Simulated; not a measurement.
**Run report: B$_{2}$O$_{3}$, single-point calculation**

System: B$_{2}$O$_{3}$ (10 atoms in the cell).
Method: DFT PBEsol, scalar-relativistic, plane waves, PAW, no spin polarisation.

The structure derives from an entry of the Crystallography Open Database. Figures and captions count atoms from 1; the log counts them from 0 in places.

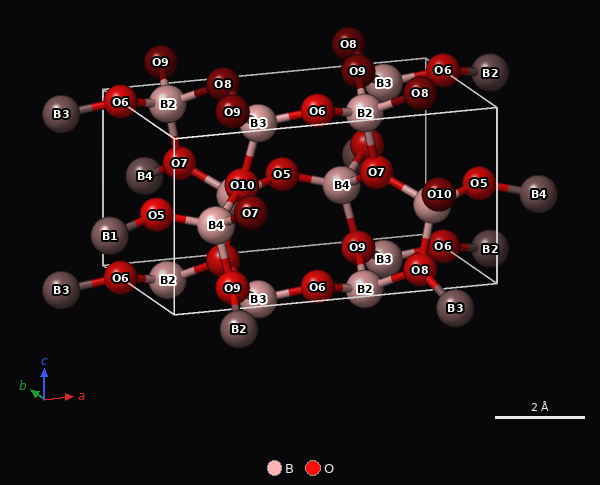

The structure (ball-and-stick view of the cell 2 times as large as that of the calculation, set on its symmetry axes, seen slightly off an axis; neighbours outside the cell are drawn fainter; atoms are numbered from 1 in the order of the input). An atom can appear more than once, as a periodic image. Near neighbours in the periodic cell (some may lie outside the picture): B has 4 O at 1.37 to 1.51 Å; O has 2 B at 1.37 Å; O has 3 B at 1.51 Å.

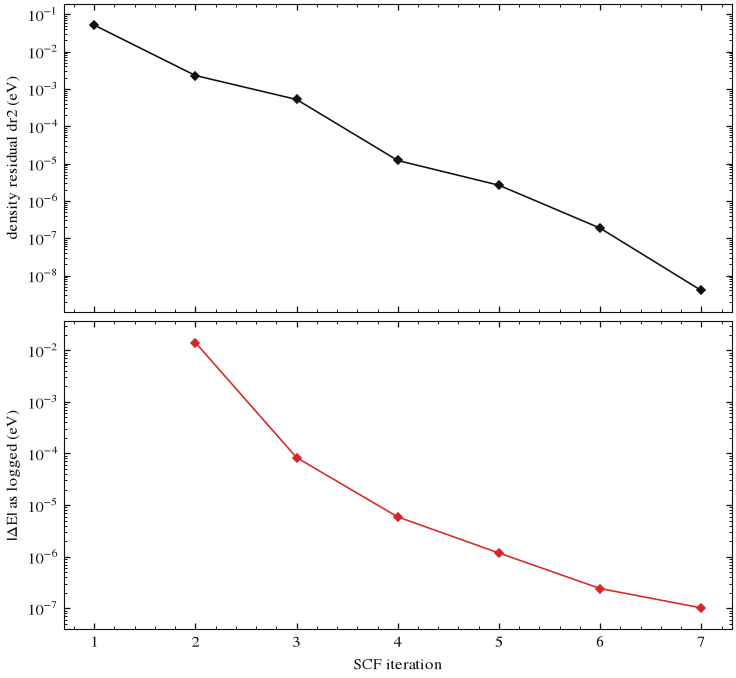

Convergence of the self-consistent field: density residual dr2 and size of the energy change against the SCF iteration. The residual falls at every step.

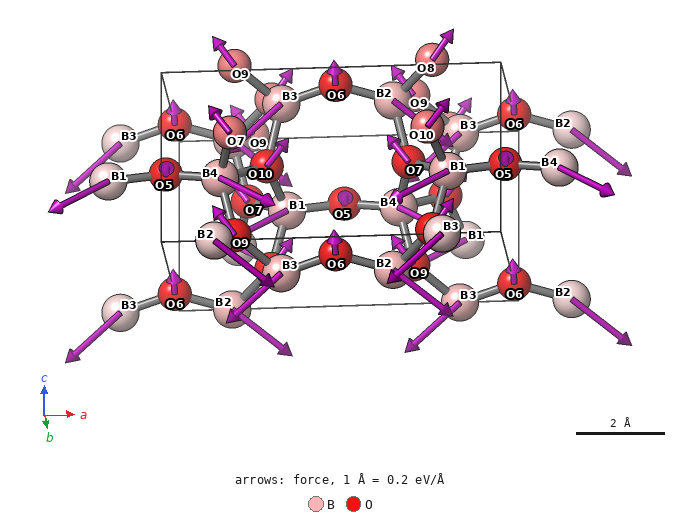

Forces on the atoms as pink arrows (ball-and-stick view of the cell 2 times as large as that of the calculation, set on its symmetry axes, seen at an oblique angle; neighbours outside the cell are drawn fainter; atoms are numbered from 1 in the order of the input). The largest act on all 4 B atoms (0.35 eV/Å); O7, O8, O9, O10 (0.18 eV/Å); O5, O6 (0.13 eV/Å). The geometry is not a stationary point of this energy.

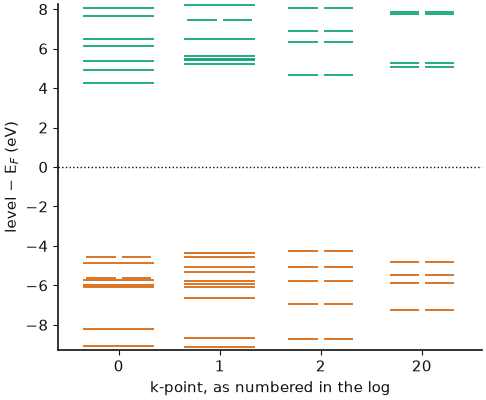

Kohn–Sham levels near the Fermi level (dotted) at the few k-points that the log prints; levels within 0.02 eV of each other stand side by side. Among these points the highest filled and lowest empty levels are 8.55 eV apart, which is the gap on the mesh.

These pictures come from the run below.

Input file
```yaml
crystal:
  lattice:
    - [3.9015, -2.3065, 0.0]
    - [3.9015, 2.3065, 0.0]
    - [0.0, 0.0, 4.129]
  atoms:
    - { symbol: B, position: [0.996, 0.6748, 0.5665] }
    - { symbol: B, position: [0.004, 0.3252, 0.0665] }
    - { symbol: B, position: [0.6748, 0.996, 0.0665] }
    - { symbol: B, position: [0.3252, 0.004, 0.5665] }
    - { symbol: O, position: [0.2475, 0.7525, 0.5] }
    - { symbol: O, position: [0.7525, 0.2475, 0.0] }
    - { symbol: O, position: [0.0787, 0.3391, 0.4198] }
    - { symbol: O, position: [0.9213, 0.6609, 0.9198] }
    - { symbol: O, position: [0.3391, 0.0787, 0.9198] }
    - { symbol: O, position: [0.6609, 0.9213, 0.4198] }
basis:
  ecutwfc: 420
kpoints:
  mp_grid: { grid: [4, 4, 4] }
hamiltonian:
  xc: pbesol
scf:
  occupations: { method: gaussian, width: 0.1 }
output:
  forces: true
  stress: true
  eigenvalues: true
```

Launched with:
```bash
dft run input.yaml --threads 2 --pin off --max-ram 5120MiB --backend cpu --events-out ev --progress --plain --runs-dir out
```

The program's output
```
Engine: dft, x86_64-unknown-linux-gnu
Pseudopotentials: kind: paw
Pseudopotential: B, paw, valence charge 3, recommended cutoff 420 eV (normal), B.paw
Pseudopotential: O, paw, valence charge 6, recommended cutoff 420 eV (normal), O.paw
Functional definition: PBEsol
  exchange = pbesol_x
  correlation = pbesol_c
Crystal: 10 atoms, lattice volume = 74.312 Å³
Basis set: ecut = 420 eV, 1459 PW (Γ), exchange–correlation on 64×64×60 points (8 copies of the dense FFT grid, shifted against one another)
Bands: 34, of which v1, the nominal top of the filled ones, is band 24 counted from 1 (23 counted from 0)
Symmetry: 4 space group operations
Space group: Cmc21 (ITA 36), of the structure as read, at distance tolerance 4.2e-5 Å
k-points: 21 of 64 (time reversal used)
Non-local potential: B, projectors of the file, l = 0: 2, l = 1: 2, l = 2: 1
Non-local potential: O, projectors of the file, l = 0: 2, l = 1: 2, l = 2: 1
PAW form: soft (Blöchl's): semilocal exchange-correlation on the pseudo side does not see the compensation charge
PAW frozen core: B, regenerated for the run's functional, and the local potential with it (the file was generated under x = pbe(κ = 0.804, μ = 0.2195149727645171), c = pbe(β = 0.06672455060314922))
PAW frozen core: O, regenerated for the run's functional, and the local potential with it (the file was generated under x = pbe(κ = 0.804, μ = 0.2195149727645171), c = pbe(β = 0.06672455060314922))
PAW one-centre angular grid: B, 110 points (default); XC on 64 Gauss nodes
PAW one-centre angular grid: O, 110 points (default); XC on 64 Gauss nodes
Initial density: superposition of atomic densities (neutral atoms: chi_scale 0, normalization atom), corrected by the library's trained network
Initial wavefunctions: pseudopotential atomic-orbital guess
Functional: x = pbesol(κ = 0.804, μ = 0.12345679012345678), c = pbesol(β = 0.046)
SCF iter   1: F=—  HF=-3984.948826 eV  |F-HF|=—  |Δ(HF+E_count)|=         —  Δρ=1.05e-2  dr2=5.14e-2  ethr=1.77e-3  ⟨swp⟩=6.0  Hψ=3310  notcnv=0  defer=1
preconditioner: auto → Resta (q_TF=auto, 2.537 Å⁻¹)  ε∞=3.4  [insulator: Δε(μ)=8.489 eV  Ē_g=19.381 eV  σ=0.100 eV  W_gap=1.00  n_scr=20 (ndim 8)  ℏωp=29.8 eV  f_vac=0.037  D(μ)=0.00/eV (n_scr^D=0)  ε∞_Penn≈3.4]
SCF iter   2: F=—  HF=-3984.934769 eV  |F-HF|=—  |Δ(HF+E_count)|=   1.41e-2  Δρ=2.24e-3  dr2=2.29e-3  ethr=1.07e-4  ⟨swp⟩=2.6  Hψ=1390  notcnv=0  defer=31
SCF iter   3: F=—  HF=-3984.934686 eV  |F-HF|=—  |Δ(HF+E_count)|=   8.33e-5  Δρ=1.03e-3  dr2=5.23e-4  ethr=4.76e-6  ⟨swp⟩=2.2  Hψ=1015  notcnv=0  defer=16
automatic band count: iteration 3 solves 33 bands in place of 34: the levels show a gap, and the empty bands left out lie too high to hold charge; the band table lists the bands solved (type scf.n_extra_bands for more)
SCF iter   4: F=—  HF=-3984.934680 eV  |F-HF|=—  |Δ(HF+E_count)|=   5.90e-6  Δρ=1.60e-4  dr2=1.21e-5  ethr=1.09e-6  ⟨swp⟩=2.2  Hψ=1078  notcnv=0  defer=16
SCF iter   5: F=—  HF=-3984.934681 eV  |F-HF|=—  |Δ(HF+E_count)|=   1.18e-6  Δρ=7.05e-5  dr2=2.63e-6  ethr=2.51e-8  ⟨swp⟩=2.0  Hψ=1100  notcnv=0  defer=16
SCF iter   6: F=—  HF=-3984.934681 eV  |F-HF|=—  |Δ(HF+E_count)|=   2.42e-7  Δρ=1.79e-5  dr2=1.86e-7  ethr=5.47e-9  ⟨swp⟩=2.0  Hψ=924  notcnv=0  defer=16
SCF iter   7: F=-3984.934681 eV  HF=-3984.934681 eV  |F-HF|=3.43e-9  |Δ(HF+E_count)|=   1.02e-7  Δρ=2.40e-6  dr2=3.98e-9  ethr=2.08e-10  ⟨swp⟩=9.9  Hψ=3069  notcnv=0
SCF 1 converged in 7 iterations: F = -3984.934681 eV  dr2 = 3.98e-9
  greatest PAW one-centre occupation: 0.862 electrons in one spin orbital (limit 2), on the O atom at site 5 (counted from 0), in its partial waves of l = 0
SCF converged after 7 iterations
Free energy (F): -3984.934681 eV
Harris-Foulkes:  -3984.934681 eV  (|F-HF|=3.43e-9)
Internal energy: -3984.934681 eV  (E = F + TS)
E sigma→0 (E₀):  -3984.934681 eV
Fermi energy:    10.108459 eV
--- Per-component energies (eV) ---
  E_band       = -108.722370
  E_kinetic    = 1262.736790
  E_local      = -2413.051092  (includes V_loc(G=0)·N_el)
  E_nonlocal   = 336.304969
  E_hartree    = 825.306955
  E_xc         = -564.236083
  E_vxc        = -712.575566  (∫ρ·V_xc dr)
  E_paw        = -1222.526610  (= ΣΔE_a)
  E_vpaw       = -232.767792  (= ΣTr[D̂ρ^β])
  E_aug_tail   = 0.015502  (compensation charges beyond the density's cutoff)
  E_ewald      = -2209.755685
  E_core_change = 0.270571  (= ΣΔE_core)
  E_smearing   = -0.000000  (= −TS)
  E_closure    = 0.000000  (closes the sum)
  Σ components = -3984.934681   (vs F -3984.934681, Δ=0.00e0)
--- Forces (eV/Å), atoms counted from 1 ---
  atom   1  B     -0.26749147     0.13067076     0.19035626
  atom   2  B      0.26749147    -0.13067076     0.19035626
  atom   3  B     -0.26749147    -0.13067076     0.19035626
  atom   4  B      0.26749147     0.13067076     0.19035626
  atom   5  O      0.00000000    -0.08821272    -0.09230291
  atom   6  O      0.00000000     0.08821272    -0.09230291
  atom   7  O     -0.10207730    -0.01758725    -0.14420269
  atom   8  O      0.10207730     0.01758725    -0.14420269
  atom   9  O     -0.10207730     0.01758725    -0.14420269
  atom  10  O      0.10207730    -0.01758725    -0.14420269
  max |Σ_I F_I| component: 8.43e-6 eV/Å
--- Stress (GPa, compression-positive) ---
        3.454742       0.000000       0.000000
        0.000000       0.761705       0.000000
        0.000000       0.000000       0.419263
  P = ⅓ Tr σ = 1.5452 GPa (15.452 kbar)
--- Band table (eV; the first three rows and the last of 21) ---
  k-point 0: bands = ["-16.1467", "-13.1569", "-13.0124", "-12.7860", "-11.9843", "-11.8810", "-4.0472", "-3.7239", "-3.5082", "-2.0066", "-1.5236", "-0.8302", "0.0832", "0.2835", "1.0297", "1.8971", "4.0220", "4.1038", "4.3700", "4.4630", "4.4771", "5.2624", "5.5449", "5.5602", "14.3842", "15.0491", "15.4615", "16.2504", "16.5886", "17.7633", "18.1499", "18.5913", "18.8950"]
  k-point 1: bands = ["-15.8367", "-13.8229", "-12.9456", "-12.7828", "-11.8938", "-11.8643", "-4.1437", "-4.1093", "-2.9840", "-1.8699", "-1.2965", "-0.5985", "0.4440", "0.5269", "0.9973", "1.4434", "3.4815", "4.0159", "4.1950", "4.3224", "4.8068", "5.0439", "5.5537", "5.7597", "15.3437", "15.5480", "15.5698", "15.7216", "16.5728", "17.5398", "17.5503", "18.3344", "18.5463"]
  k-point 2: bands = ["-14.9715", "-14.9715", "-12.8284", "-12.8284", "-11.8474", "-11.8474", "-4.5233", "-4.5233", "-1.2671", "-1.2671", "-1.0532", "-1.0532", "0.0566", "0.0566", "1.3679", "1.3679", "3.1631", "3.1631", "4.3174", "4.3174", "5.0365", "5.0365", "5.8319", "5.8319", "14.7679", "14.7679", "16.4624", "16.4624", "17.0194", "17.0194", "18.1787", "18.1787", "18.5765"]
  k-point 20: bands = ["-14.5606", "-14.5606", "-13.1244", "-13.1244", "-12.3463", "-12.3463", "-3.6388", "-3.6388", "-1.5893", "-1.5893", "0.0485", "0.0485", "0.0959", "0.0959", "0.8281", "0.8281", "2.8354", "2.8354", "4.2428", "4.2428", "4.6262", "4.6262", "5.3144", "5.3144", "15.1779", "15.1779", "15.4004", "15.4004", "17.8658", "17.8658", "17.9703", "17.9703", "19.3538"]
```

Results in brief

| quantity | value |
| --- | --- |
| outcome | converged |
| space group (tolerance 0.01 Å) | Cmc2₁ (36) |
| electrons treated | 48 |
| free energy | −3984.9347 eV |
| Fermi energy | 10.108 eV |
| gap on the k-point mesh | 8.55 eV |
| pressure | 1.55 GPa |
| largest force (length of the vector) | 0.353 eV/Å |
| hardware | 2 threads of Intel Xeon @ 2.50GHz (Skylake/Cascade Lake), 192 GiB of memory available, shared host |
| wall time | 2.7 s (CPU time 5 s) |
| peak memory | 0.38 GiB |
